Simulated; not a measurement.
# V_Ga-H2 in GaAs (F-43m), charge −1, part 2 of 2

Aim: the structure, spin and electronic states of V_Ga-H2 in GaAs (F-43m) with charge −1. The model is a cell of 64 host atoms with 1 Ga taken out and 2 H put in.

Plane-wave PAW DFT, PBE; relaxation and single points of a defect supercell at fixed charge in a uniform background.

So far. Step 2 (Geometry, PBE): Neighbours of the added atoms: H64: As8 1.52, H65 2.08, As46 2.95 Å; H65: As31 1.52, H64 2.08, As46 2.95 Å.

## (3) Levels and charges at this geometry

Level of this step: plane-wave PAW DFT, PBE; single point of a charged defect supercell on the structure relaxed with PBE.

The relaxed structure is kept and the sampling changed to a 2×2×2 shifted mesh. This run also reports how far each state near the gap is spread, and the spin density at the nuclei.

The sampling is now a 2×2×2 shifted mesh.

Input file qm1_M2.point/input.yaml:

```yaml
crystal:
  checkpoint: "../qm1_M2.relax_smeared.run"
  host: checkpoint
total_charge: -1
basis:
  ecutwfc: 420
  xc_grid: 2
hamiltonian:
  xc: pbe
kpoints:
  mp_grid: { grid: [2, 2, 2], shift: [0.5, 0.5, 0.5] }
magnetization:
  spin_polarized: true
  initial_magnetization: 2
  spin_locking: { lock_magnetization: hard }
scf:
  occupations: { method: fermi_dirac, width: 0.01 }
  max_iter: 80
output:
  forces: true
  eigenvalues: true
  charged_corrections:
    epsilon: 15.8
    static_epsilon: 18.01
    defect_position: [0.5, 0.5, 0.5]
  eigenstates: { localisation: true }
  populations: true
  efg: {}
  band_densities: [{ bands: [v1, v1] }, { bands: [c1, c1] }]
  write_density: true
  write_potential: true
  volumetric_format: npy
checkpoint:
  read: "../qm1_M2.relax_smeared.run"
  write: "../qm1_M2.point.run"
  compress: false
  write_wavefunctions: false
  write_every: 100000
```

Run with:

```console
dft run input.yaml --threads 4 --pin off --max-ram 14131MiB --backend cpu --events-out ev --progress --plain --runs-dir out
```

Numbers of over 12 decimals in the logs are rounded to 6 here.

The log of the run:

```text
[...]
crystal.checkpoint: the structure is that of <dir>, a `relax` run, at its step 6: its result, under pbe at a charge of -1 e; 65 atoms read, 0 with a starting moment; crystal.structure_sha256 for this input is
[...]
Crystal: 65 atoms, lattice volume = 1515.719 Å³
Basis set: ecut = 420 eV, 29423 PW (Γ), exchange–correlation on 160×160×160 points (8 copies of the dense FFT grid, shifted against one another)
Bands: 533, of which v1, the nominal top of the filled ones, is band 443 counted from 1 (442 counted from 0)
Symmetry: 1 space group operations
[...]
k-points: 4 of 8 (time reversal used)
[...]
Starting moments: Σ|m| = 2 μB on 65 of 65 sites; this step starts from the density that it was given
[...]
SCF iter   9: F=-272713.444021 eV  HF=-272713.444021 eV  |F-HF|=8.13e-8  |Δ(HF+E_count)|=   4.37e-7  Δρ=7.47e-7 (↑7.32e-7 ↓7.47e-7)  dr2=2.56e-8  dr2_m=7.55e-10  M=2.000 μB ∫|m|=2.073 μB  ethr=1.13e-11  ⟨swp⟩=7.0  Hψ=21949  notcnv=0
SCF 1 converged in 9 iterations: F = -272713.444021 eV  dr2 = 2.56e-8
[...]
SCF converged after 9 iterations
Stability checked in part: among states of this total moment the steps that led to this state did not find it unstable. No probe was made; neither looks for a lower state of another moment (fixed_total_moment; see scf.lower_state_search)
Magnetization: 2.0000 μB (444.0000 up, 442.0000 down)
Absolute magnetization: 2.0056 μB (∫|ρ↑−ρ↓|, with the PAW one-centre terms)
[...]
Per-site moments (μB) at R_I (Å): [(0.013965, 1.024513), (0.010311, 1.021174), (0.011768, 1.023299), [... 62 left out ...]
Free energy (F): -272713.444021 eV
[...]
Internal energy: -272713.443633 eV  (E = F + TS)
E sigma→0 (E₀):  -272713.443827 eV
Entropy (-TS):   -0.000388 eV (-0.006 meV/atom)
Fermi energy:    7.852479 (↑ 8.610193, ↓ 7.231634) eV
[...]
--- Forces (eV/Å), atoms counted from 1 ---
  atom   1  Ga     0.02117116     0.00049422     0.00037063
  atom   2  Ga     0.05336928    -0.00181413     0.00121159
  [... 5 atoms left out ...]
  atom   8  As    -0.03804581    -0.01725078     0.01638196
  [... 22 atoms left out ...]
  atom  31  As    -0.03977521     0.01716731    -0.01745894
  [... 10 atoms left out ...]
  atom  42  Ga     0.06049499     0.00057197    -0.00015782
  [... 1 atom left out ...]
  atom  44  Ga     0.03559439     0.00940193     0.01307956
  [... 1 atom left out ...]
  atom  46  As    -0.07045301    -0.09947205    -0.09965749
  [... 4 atoms left out ...]
  atom  51  Ga     0.03478778    -0.01332368    -0.00900962
  [... 1 atom left out ...]
  atom  53  As    -0.06978942     0.09948609     0.09963815
  [... 4 atoms left out ...]
  atom  58  Ga     0.03593680     0.01321572     0.00976572
  [... 5 atoms left out ...]
  atom  64  H      0.13773044     0.12659932    -0.12688457
  atom  65  H      0.13836077    -0.12702939     0.12685844
  max |Σ_I F_I| component: 3.96e-5 eV/Å
--- PAW observables at the nuclei: V_zz in 10²¹ V/m², potentials from the cell's mean, atoms counted from 1 ---
  [... 14 lines on atoms farther from the defect left out ...]
  atom   8  As V_zz =    +3.496368   η = 0.3777   by run symmetry: allowed
            electrostatic potential = -4513.553245 V   contact ρ = 235492.933388 e/Å³   contact ρ_s (e/Å³): all electrons +0.607105, valence +0.568523
  [... 44 lines on atoms farther from the defect left out ...]
  atom  31  As V_zz =    +3.494119   η = 0.3776   by run symmetry: allowed
[...]
atom  42  Ga V_zz =    -2.374632   η = 0.0208   by run symmetry: allowed
[...]
atom  44  Ga V_zz =    -3.346729   η = 0.1471   by run symmetry: allowed
[...]
atom  46  As V_zz =    -4.488819   η = 0.7147   by run symmetry: allowed
[...]
atom  51  Ga V_zz =    -3.348307   η = 0.1488   by run symmetry: allowed
[...]
atom  53  As V_zz =    -4.494450   η = 0.7139   by run symmetry: allowed
[...]
atom  58  Ga V_zz =    -3.346045   η = 0.1468   by run symmetry: allowed
[...]
atom  64  H  V_zz =    +1.379619   η = 0.0198   by run symmetry: allowed
[...]
atom  65  H  V_zz =    +1.379988   η = 0.0198   by run symmetry: allowed
[...]
--- Charged-cell corrections in eV (Makov–Payne, q = -1.000 e, ε = 15.800 of the electrons, 18.010 with the ions) ---
[...]
E_corr1          = +0.112555  (monopole, q²α_M/2εL)
  F Makov-Payne    = n/a  (the rows are of the electrons' constant alone; dft place-levels tells what screens the charge)
[...]
--- Band table (eV; the first three rows and the last of 8) ---
[...]
[... further k-points left out ...]
--- Löwdin populations: 65 sites ---
  site symbol       q [e]    m [muB]
     0     Ga     12.9675     0.0301
     1     Ga     12.9651     0.0220
  [... 5 atoms left out ...]
     7     As     14.9360     0.0218
  [... 22 atoms left out ...]
    30     As     14.9359     0.0218
  [... 10 atoms left out ...]
    41     Ga     12.9708     0.0307
  [... 1 atom left out ...]
    43     Ga     12.9682     0.0177
  [... 1 atom left out ...]
    45     As     15.1117     0.1818
  [... 4 atoms left out ...]
    50     Ga     12.9682     0.0177
  [... 1 atom left out ...]
    52     As     15.1118     0.1815
  [... 4 atoms left out ...]
    57     Ga     12.9682     0.0177
  [... 5 atoms left out ...]
    63      H      0.9714     0.0011
    64      H      0.9714     0.0011
  spilling = 0.001529 (of n_electrons = 886.000000)
--- Band densities, each state counted as filled ---
  window                                       electrons  max residual (eV)  cut levels
  bands: [v1, v1]                    1.000000 + 1.000000             1.5e-4           0
  bands: [c1, c1]                    1.000000 + 1.000000             1.8e-4           0
```

The job ended after 8.9 min (4 threads of Arm Neoverse V2, shared host; peak memory 9 GiB; 35 min of CPU time).

In the SCF lines HF is the Harris–Foulkes energy and dr2 the Hartree energy of the density residual, in eV; the loop may stop once dr2 is under the threshold and the program's other checks hold. Hψ counts applications of the Hamiltonian.

Under PBE at a 2×2×2 shifted mesh the largest force component on this structure is 0.14 eV/Å, so it isn't at rest in these settings.

From eigenstates.tsv, first k-point; energies on the run's zero. The participation number counts the atoms that a state is spread over, of 65; bands count from 0.

| spin | band | energy (eV) | occupation | participation | largest share on | share |
| --- | --- | --- | --- | --- | --- | --- |
| down | 436 | 6.529 | 1.00 | 33.1 | As53 | 0.08 |
| down | 437 | 6.613 | 1.00 | 38.4 | As22 | 0.06 |
| down | 438 | 6.754 | 1.00 | 47.4 | As40 | 0.04 |
| down | 439 | 6.762 | 1.00 | 43.7 | As53 | 0.06 |
| down | 440 | 7.008 | 1.00 | 40.5 | As46 | 0.06 |
| down | 441 | 7.181 | 0.99 | 51.6 | As53 | 0.03 |
| down | 442 | 7.455 | 0.00 | 15.6 | As46 | 0.16 |
| down | 443 | 8.447 | 0.00 | 60.3 | Ga34 | 0.02 |
| down | 444 | 8.825 | 0.00 | 58.9 | Ga26 | 0.03 |
| down | 445 | 9.158 | 0.00 | 53.8 | Ga25 | 0.03 |
| down | 446 | 9.185 | 0.00 | 61.8 | Ga57 | 0.02 |
| up | 438 | 6.712 | 1.00 | 47.7 | As46 | 0.05 |
| up | 439 | 6.726 | 1.00 | 47.4 | As40 | 0.04 |
| up | 440 | 6.945 | 1.00 | 35.1 | As46 | 0.08 |
| up | 441 | 7.150 | 1.00 | 51.8 | As53 | 0.03 |
| up | 442 | 7.335 | 1.00 | 21.7 | As46 | 0.13 |
| up | 443 | 8.420 | 1.00 | 60.4 | Ga34 | 0.02 |
| up | 444 | 8.797 | 0.00 | 58.9 | Ga26 | 0.03 |
| up | 445 | 9.131 | 0.00 | 53.8 | Ga25 | 0.03 |
| up | 446 | 9.156 | 0.00 | 62.0 | Ga57 | 0.02 |
| up | 447 | 9.180 | 0.00 | 59.9 | Ga4 | 0.02 |
| up | 448 | 9.320 | 0.00 | 57.4 | Ga2 | 0.03 |

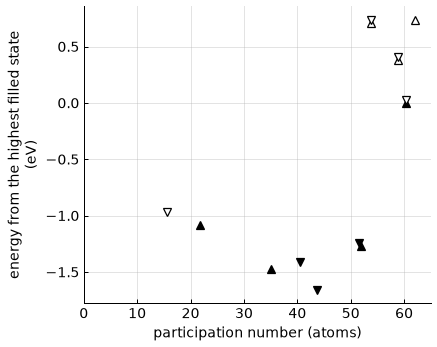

States next to the filling edge at the first k-point: energy against spread. Filled marks are occupied, open marks empty; triangles up and down are the spins.

Under PBE at the first k-point of a 2×2×2 shifted mesh, the highest filled state is spin up, spread over 60 of 65 atoms, and the lowest empty one, 0.97 eV below it, is spin down, spread over 16 of 65 atoms.

Löwdin populations of the atoms near the centre, and their excess over far atoms of the same element, which can also hold differences between inequivalent host sites (the log counts sites from 0):

| atom | distance from the centre (Å) | electrons | excess |
| --- | --- | --- | --- |
| H64 | 1.24 | 0.971 | - |
| H65 | 1.24 | 0.971 | - |
| As46 | 2.31 | 15.112 | 0.089 |
| As53 | 2.32 | 15.112 | 0.089 |
| As8 | 2.75 | 14.936 | -0.087 |
| As31 | 2.76 | 14.936 | -0.087 |
| Ga42 | 3.99 | 12.971 | 0.006 |
| Ga44 | 3.99 | 12.968 | 0.003 |

The largest moments in the atoms' spheres: As46 0.08, As53 0.08, As45 0.03, As54 0.03, As48 0.02, As47 0.02 μB.

Isotropic hyperfine couplings from the contact spin densities (Fermi contact term with core polarisation, no dipolar part), the largest:

| atom | isotope | distance from the centre (Å) | contact spin density (e/Å³) | A (MHz) |
| --- | --- | --- | --- | --- |
| Ga1 | 69Ga | 9.94 | 1.60 | 127.4 |
| Ga49 | 69Ga | 5.74 | 1.41 | 112.4 |
| Ga41 | 69Ga | 5.74 | 1.41 | 112.4 |
| Ga25 | 69Ga | 5.74 | 1.39 | 110.9 |
| Ga3 | 69Ga | 7.02 | 1.30 | 103.6 |
| Ga20 | 69Ga | 7.02 | 1.30 | 103.6 |
| Ga4 | 69Ga | 7.01 | 1.30 | 103.6 |
| Ga11 | 69Ga | 7.01 | 1.30 | 103.6 |
| Ga18 | 69Ga | 7.04 | 1.26 | 100.8 |
| Ga10 | 69Ga | 7.03 | 1.26 | 100.8 |

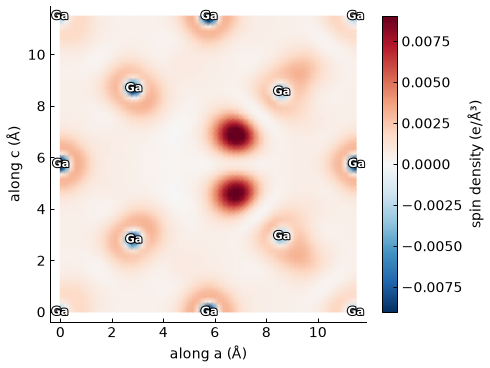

Spin density in the ac plane at fractional y = 0.500, through the centre, with atoms of Ga within 0.45 Å of it.

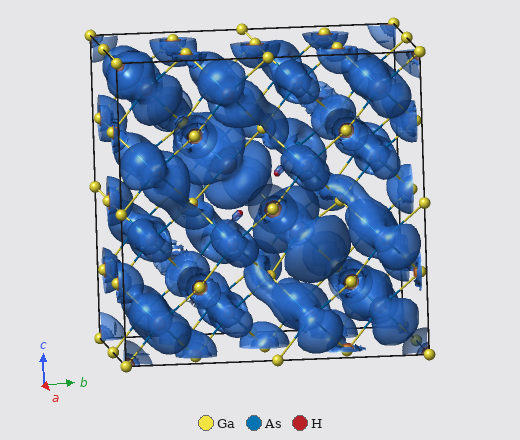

Surfaces of spin density = ±0.0023 e/Å³, which hold about 50 % of the integral of its size. The two colours are the two signs. Bonds to atoms that aren't drawn are left out.

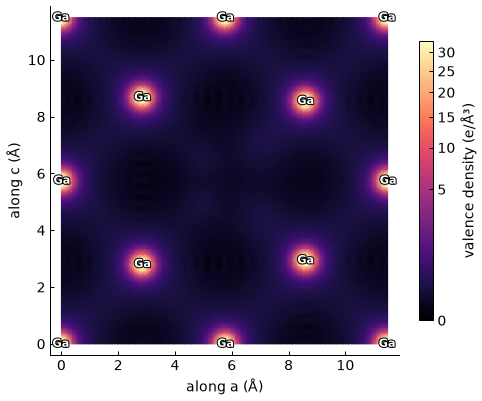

Valence density in the ac plane at fractional y = 0.500, through the centre, with atoms of Ga within 0.45 Å of it. It is the smooth field of the valence electrons, not physical close to the nuclei. The colour scale is stretched toward low values.

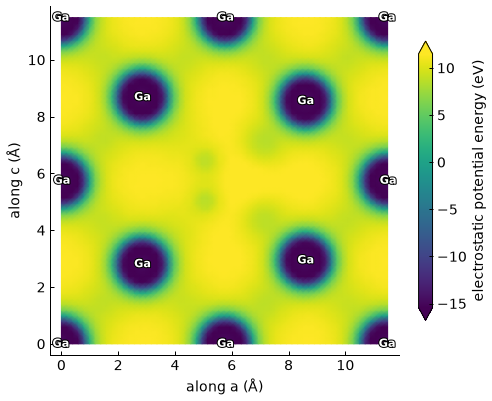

Electrostatic potential energy in the ac plane at fractional y = 0.500, through the centre, with atoms of Ga within 0.45 Å of it. With pseudopotentials it is smooth inside the atoms' cores, unlike the true potential.

From the caveats of place-levels on the PBE run of this state at a 2×2×2 shifted mesh, each cut to its opening words:

- charge −1 (2 μB): it parts from the run at its places by a charge that spreads by about 5 Å along one vector (2 Å or more is wide), by its potential at epsilon 15.8, taken for [...]
- charge −1 (2 μB): its displacements don't fall off away from the defect: farther atoms stand 0.022 Å off the host's places
- charge −1 (2 μB): its moments are held at its close (magnetization.spin_locking), by a field of 0.570 eV a Bohr magneton, and its energy and levels are of the state that this [...]

## (4) Outcome

```
charge                                                                 : −1
total moment                                                           : 2.00 μB, locked in the input
energy over the lowest state of this charge, uncorrected               : 1.10 eV
energy gained in the first finished relaxation of this state as set up : 1.13 eV, from the start as set up
largest displacement from the places given at the start                : 0.31 Å
atoms nearest to the centre                                            : H 1.24, H 1.24, As 2.31, As 2.32, As 2.75, As 2.76 Å
highest filled state at the first k-point                              : spin up, spread over 60 of 65 atoms
lowest empty state at the first k-point                                : 0.97 eV below it, spin down, spread over 16 of 65 atoms
```

What this shows: At charge −1 the cell relaxes by 1.13 eV from its start (a figure that depends in part on that start) in its first finished relaxation; after the last one (PBE) atoms stand up to 0.31 Å from the places given at the start; at the first k-point the highest filled state is spread over 60 of 65 atoms and the lowest empty one lies 0.97 eV below it. place-levels (PBE) holds charge −1 at 0 μB (lowest) and 2 μB (1.08 eV over the lowest), and puts (0/−1) at 0.03 eV above the valence top, with a gap of 0.17 eV. Another run of this charge, with another spin or start, lies 1.10 eV lower under PBE at a 2×2×2 shifted mesh, so this is not the ground state. The energy fell by 1.133 eV from the randomly displaced start; against the sites as typed, H64 ends farthest off, by 0.31 Å, once the mean shift is taken out. Under PBE the spin or a carrier reads as spread out; as far as it is, those hyperfine couplings shrink as the cell grows and aren't those of a centre alone. Keep in mind: PBE makes the gap too small and tends to spread out bound carriers; force components of up to 0.14 eV/Å remain in a run at the final settings.

[Logs are printed without paths, hosts, clocks, repeated set-up lines and the standing remarks that a program may print on its own settings, such as how far it seeks lower states.]

[Hosts, paths, dates, database ids (printed as entryN), source tags and the programs' standing remarks are cut or masked in the printed files.]

[A defect's name tells the site on which it was built; relaxed atoms can leave that site.]

[For some hosts the program warned that the k-mesh of the response run may be too coarse for force constants and the static dielectric constant; such warnings are not shown here.]
